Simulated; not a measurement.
**Single-point calculation, with input and output: Y2GaNi2**

Y2GaNi2 (Immm, 5 atoms in the cell), computed with DFT r2SCAN, scalar-relativistic, plane waves, PAW, no spin polarisation.

The structure derives from a Materials Project entry. Figures and captions count atoms from 1; the log counts them from 0 in places.

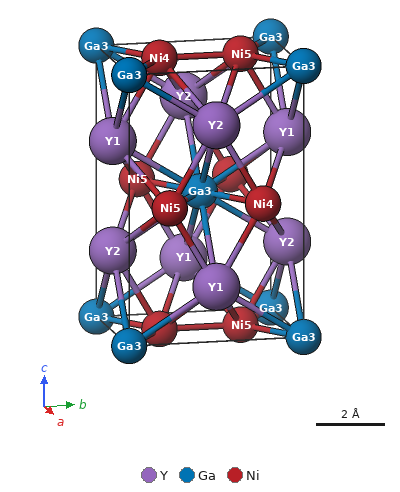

Figure 1. The input geometry (ball-and-stick view of the cell 2 times as large as that of the calculation, set on its symmetry axes, seen slightly off an axis; atoms are numbered from 1 in the order of the input). An atom can appear more than once, as a periodic image.

### Input
```yaml
crystal:
  lattice:
    - [4.17116936, 0.0, 0.0]
    - [0.0, 5.33088234, 0.0]
    - [-2.08558468, -2.66544117, 4.12434875]
  atoms:
    - { symbol: "Y", position: [0.20212652, 0.70212652, 0.40425304] }
    - { symbol: "Y", position: [0.79787348, 0.29787348, 0.59574696] }
    - { symbol: Ga, position: [0.0, 0.0, 0.0] }
    - { symbol: Ni, position: [0.5, 0.26759145, 0.0] }
    - { symbol: Ni, position: [0.5, 0.73240855, 0.0] }
basis:
  ecutwfc: 500
  fft_grid_basis: typed
kpoints:
  mp_grid: { grid: [10, 10, 10] }
hamiltonian:
  xc: r2scan
  pseudopotentials: { kind: paw }
scf:
  occupations: { method: gaussian, width: 0.05 }
  n_extra_bands: 6
output:
  forces: true
  stress: false
  eigenvalues: true
  bader: false
  write_density: false
  volumetric_format: npy
  band_densities:
    - { e_range: [-0.25, 0.25] }
    - { e_range: [-1.2, 0.0] }
    - { e_range: [0.0, 1.2] }
    - { e_range: [-5.26, -3.5] }
    - { e_range: [-3.5, -1.75] }
    - { e_range: [-8.72, -6.61] }
    - { e_range: [-14.77, -14.66] }
  dos:
    e_range: [-30, 8]
    de: 0.02
    method: { smearing: { sigma: 0.03, scheme: gaussian } }
    projected: { site_lists: { Ga: [Ga], Ni: [Ni], "Y": ["Y"] } }
checkpoint:
  read: start.run
  write: ck
  compress: false
  write_wavefunctions: false
  write_every: 100000
```

Machine: 2 threads of Arm Neoverse N1, 98 GiB of memory available, shared host.

Command:
```bash
dft run input.yaml --threads 2 --pin off --max-ram 4096MiB --backend cpu --events-out ev --progress --plain --runs-dir out
```

### Output
```
scf.n_extra_bands = 6 over 36 filled bands (N_el = 71.0): the run solves 42 bands
Engine: dft, aarch64-unknown-linux-gnu
Pseudopotentials: kind: paw
Pseudopotential: Y, paw, valence charge 11, recommended cutoff 500 eV (meta_gga), Y.paw
Pseudopotential: Ga, paw, valence charge 13, recommended cutoff 500 eV (meta_gga), Ga.paw
Pseudopotential: Ni, paw, valence charge 18, recommended cutoff 500 eV (meta_gga), Ni.paw
Functional definition: r2SCAN
  parameter k0 = 0.174
  parameter k1 = 0.065
  parameter a1 = 4.9479
  exchange = r2scan_x(k0 = k0, k1 = k1, a1 = a1)
  correlation = r2scan_c
Crystal: 5 atoms, lattice volume = 91.709 Å³
Basis set: ecut = 500 eV, 2321 PW (Γ), exchange–correlation on 128×160×160 points (64 copies of the dense FFT grid, shifted against one another)
Bands: 42, of which v1, the nominal top of the filled ones, is band 36 counted from 1 (35 counted from 0)
Symmetry: 8 space group operations
Space group: Immm (ITA 71), of the structure as read, at distance tolerance 4.5e-5 Å
k-points: 171 of 1000
Non-local potential: Y, projectors of the file, l = 0: 3, l = 1: 2, l = 2: 2, l = 3: 1
Non-local potential: Ga, projectors of the file, l = 0: 2, l = 1: 2, l = 2: 3, l = 3: 1
Non-local potential: Ni, projectors of the file, l = 0: 3, l = 1: 2, l = 2: 3, l = 3: 1
PAW form: soft (Blöchl's): semilocal exchange-correlation on the pseudo side does not see the compensation charge
PAW frozen core: Y, regenerated for the run's functional (the file was generated under x = pbe(κ = 0.804, μ = 0.2195149727645171), c = pbe(β = 0.06672455060314922))
PAW frozen core: Ga, regenerated for the run's functional (the file was generated under x = pbe(κ = 0.804, μ = 0.2195149727645171), c = pbe(β = 0.06672455060314922))
PAW frozen core: Ni, regenerated for the run's functional (the file was generated under x = pbe(κ = 0.804, μ = 0.2195149727645171), c = pbe(β = 0.06672455060314922))
PAW one-centre angular grid: Y, 590 points (default); XC on 160 Gauss nodes
PAW one-centre angular grid: Ga, 590 points (default); XC on 160 Gauss nodes
PAW one-centre angular grid: Ni, 590 points (default); XC on 160 Gauss nodes
Initial density: read from a saved state, or passed on in memory by an earlier SCF of this step, an earlier step, the calling program or the single point that the run made first
Stability of the state it starts from, as read at its close in the unpolarized treatment: not read negative (Ritz values of 1 − χ₀K, real part plus size of imaginary part, from 0.87 to 0.99, by its mixing steps under the symmetry group of the SCF that read it)
Initial wavefunctions: pseudopotential atomic-orbital guess
Functional: x = r2scan, c = r2scan; τ floored in thin density (d = 2e-4 eV/Å³)
iter 1 solved again at ethr=3.74e-7 eV; its pass at ethr=3.10e-3 eV (dr2=2.65e-4 eV) is discarded
SCF iter   1: F=—  HF=-23203.107109 eV  |F-HF|=—  |Δ(HF+E_count)|=         —  Δρ=5.48e-6  dr2=2.24e-8  dr2_τ=1.76e-10  ethr=3.74e-7  ⟨swp⟩=3.0  Hψ=45753  notcnv=0
eigensolver tolerance schedule: the retry pair's looser diagonalisation over-reported the residual by 11848.09 of it (diagonalisation noise at an unbounded share of the residual, at the tolerance the schedule requests for it); recorded, not acted on — ethr = c·dr2/N_el stays at c = 1.0e-1
preconditioner: auto → Kerker (q_TF=auto, 2.614 Å⁻¹)  [metal: Δε(μ)=0.002 eV  Ē_g=11.736 eV  σ=0.050 eV  W_gap=0.02  n_scr=28 (ndim 8)  ℏωp=27.7 eV  f_vac=0.000  D(μ)=4.20/eV (n_scr^D=36)]
SCF iter   2: F=—  HF=-23203.107108 eV  |F-HF|=—  |Δ(HF+E_count)|=   1.57e-6  Δρ=1.13e-5  dr2=8.34e-8  dr2_τ=7.46e-10  ethr=3.15e-11  ⟨swp⟩=8.0  Hψ=33797  notcnv=0
SCF iter   3: F=-23203.107108 eV  HF=-23203.107108 eV  |F-HF|=6.18e-11  |Δ(HF+E_count)|=   6.85e-9  Δρ=7.29e-7  dr2=4.79e-10  dr2_τ=1.13e-11  ethr=3.15e-11  ⟨swp⟩=2.8  Hψ=24099  notcnv=0
SCF 1 converged in 3 iterations: F = -23203.107108 eV  dr2 = 4.79e-10
  greatest PAW one-centre occupation: 1.001 electrons in one spin orbital (limit 2), on the Ni atom at site 4 (counted from 0), in its partial waves of l = 1
NSCF: frozen V_eff on 105 k-points
SCF converged after 3 iterations
Free energy (F): -23203.107108 eV
Harris-Foulkes:  -23203.107108 eV  (|F-HF|=6.18e-11)
Internal energy: -23203.101861 eV  (E = F + TS)
E sigma→0 (E₀):  -23203.104484 eV
Entropy (-TS):   -0.005247 eV (-1.049 meV/atom)
Fermi energy:    13.226917 eV
--- Per-component energies (eV) ---
  E_band       = -949.107345
  E_kinetic    = 1297.655658
  E_local      = -12084.048138  (includes V_loc(G=0)·N_el)
  E_nonlocal   = 1807.727342
  E_hartree    = 5188.603495
  E_xc         = -558.237462
  E_vxc        = -741.792868  (∫ρ·V_xc dr)
  E_paw        = -10978.371826  (= ΣΔE_a)
  E_vpaw       = -1651.426324  (= ΣTr[D̂ρ^β])
  E_aug_tail   = 0.000430  (compensation charges beyond the density's cutoff)
  E_vtau       = 45.567524  (kinetic-family band-sum trace: ∫τ·v_τ [+ j·A + Jᵃ·Aᵃ] dr)
  E_ewald      = -7874.870246
  E_core_change = -1.561114  (= ΣΔE_core)
  E_smearing   = -0.005247  (= −TS)
  E_closure    = -0.000000  (closes the sum)
  Σ components = -23203.107108   (vs F -23203.107108, Δ=0.00e0)
--- Forces (eV/Å), atoms counted from 1 ---
  atom   1  Y      0.00000000     0.00000000    -0.01857401
  atom   2  Y     -0.00000000    -0.00000000     0.01857401
  atom   3  Ga    -0.00000000     0.00000000     0.00000000
  atom   4  Ni     0.00000000    -0.00019807     0.00000000
  atom   5  Ni    -0.00000000     0.00019807     0.00000000
  max |Σ_I F_I| component: 1.39e-17 eV/Å
--- Band table (eV; the first three rows and the last of 171) ---
  k-point 0: bands = ["-93.4360", "-93.4289", "-52.4125", "-52.3573", "-52.3502", "-52.3465", "-52.3392", "-52.3365", "-30.7400", "-30.6438", "-10.3596", "-10.2070", "-10.1160", "-9.9569", "-9.9463", "-9.9109", "-1.5133", "-1.4979", "-1.4936", "-1.4799", "-1.4749", "4.5332", "9.3167", "9.9337", "10.4203", "10.4801", "10.5229", "11.3494", "11.4707", "11.5372", "11.9546", "12.0581", "12.0863", "12.4029", "12.5245", "13.4599", "13.4647", "13.5926", "13.8930", "15.2614", "16.9520", "17.6732"]
  k-point 1: bands = ["-93.4360", "-93.4289", "-52.4125", "-52.3573", "-52.3502", "-52.3466", "-52.3392", "-52.3365", "-30.7379", "-30.6457", "-10.3647", "-10.2119", "-10.1199", "-9.9558", "-9.9422", "-9.9068", "-1.5135", "-1.4986", "-1.4934", "-1.4803", "-1.4759", "4.6295", "9.3799", "9.7833", "10.4308", "10.4509", "10.4862", "11.2896", "11.4445", "11.4716", "11.9638", "12.0666", "12.0853", "12.2184", "12.8494", "13.1884", "13.4786", "13.7351", "14.2563", "15.2301", "16.8747", "17.6182"]
  k-point 2: bands = ["-93.4360", "-93.4289", "-52.4125", "-52.3574", "-52.3502", "-52.3466", "-52.3392", "-52.3365", "-30.7322", "-30.6511", "-10.3775", "-10.2290", "-10.1294", "-9.9483", "-9.9319", "-9.8966", "-1.5138", "-1.5003", "-1.4931", "-1.4815", "-1.4785", "4.8964", "9.4826", "9.5521", "10.3676", "10.3738", "10.4555", "11.1924", "11.3259", "11.3839", "11.6782", "11.9802", "12.0825", "12.2812", "12.6082", "13.5258", "13.7804", "14.1041", "14.8496", "15.1433", "16.7070", "17.2307"]
  k-point 170: bands = ["-93.4351", "-93.4298", "-52.3994", "-52.3562", "-52.3513", "-52.3496", "-52.3455", "-52.3405", "-30.7013", "-30.6747", "-10.3554", "-10.3391", "-10.2251", "-9.9353", "-9.9072", "-9.8937", "-1.5096", "-1.5053", "-1.5044", "-1.4861", "-1.4591", "6.5828", "8.7588", "9.8941", "10.2904", "10.6522", "10.8834", "11.0540", "11.1263", "11.1378", "11.4626", "11.4929", "11.5521", "11.5867", "12.0835", "13.4596", "13.7881", "13.9573", "14.6671", "15.8425", "16.5169", "17.2653"]
--- Band densities, each state counted as filled ---
  window                                       electrons  max residual (eV)  cut levels
  e_range: [-0.25, 0.25]                        1.624000             7.4e-5           0
  e_range: [-1.2, 0]                            4.522000             3.3e-6           0
  e_range: [0, 1.2]                             4.492000             9.7e-5           0
  e_range: [-5.26, -3.5]                        2.314000             2.4e-6           0
  e_range: [-3.5, -1.75]                       16.188000             2.3e-6           0
  e_range: [-8.72, -6.61]                       2.000000             2.1e-6           0
  e_range: [-14.77, -14.66]                    10.000000             4.9e-7           0
```

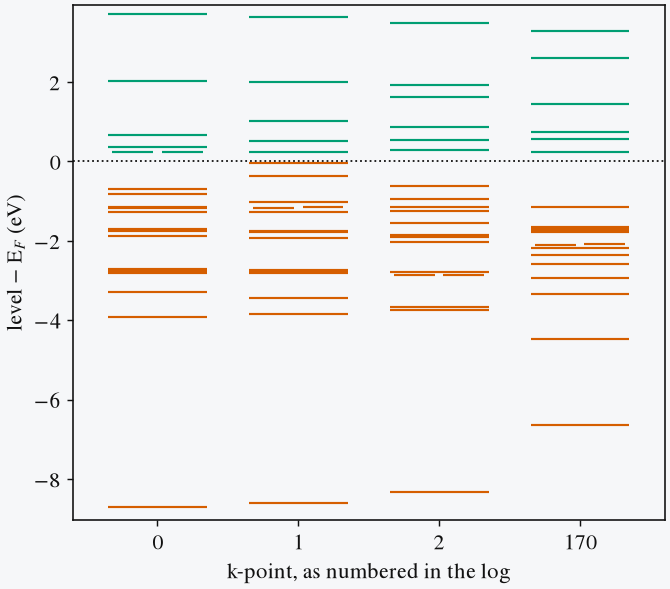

Figure 2. Kohn–Sham levels near the Fermi level (dotted) at the few k-points that the log prints; levels within 0.02 eV of each other stand side by side. The system is metallic on the full mesh.

### Results in brief

- outcome: converged
- space group (tolerance 0.01 Å): Immm (71)
- electrons treated: 71
- free energy: −23203.1071 eV
- Fermi energy: 13.227 eV
- gap on the k-point mesh: none (metallic)
- largest force (length of the vector): 0.019 eV/Å
- wall time: 95 s (CPU time 3.1 min)
- peak memory: 1 GiB

The run has no spin polarisation, so a magnetic state may lie lower.
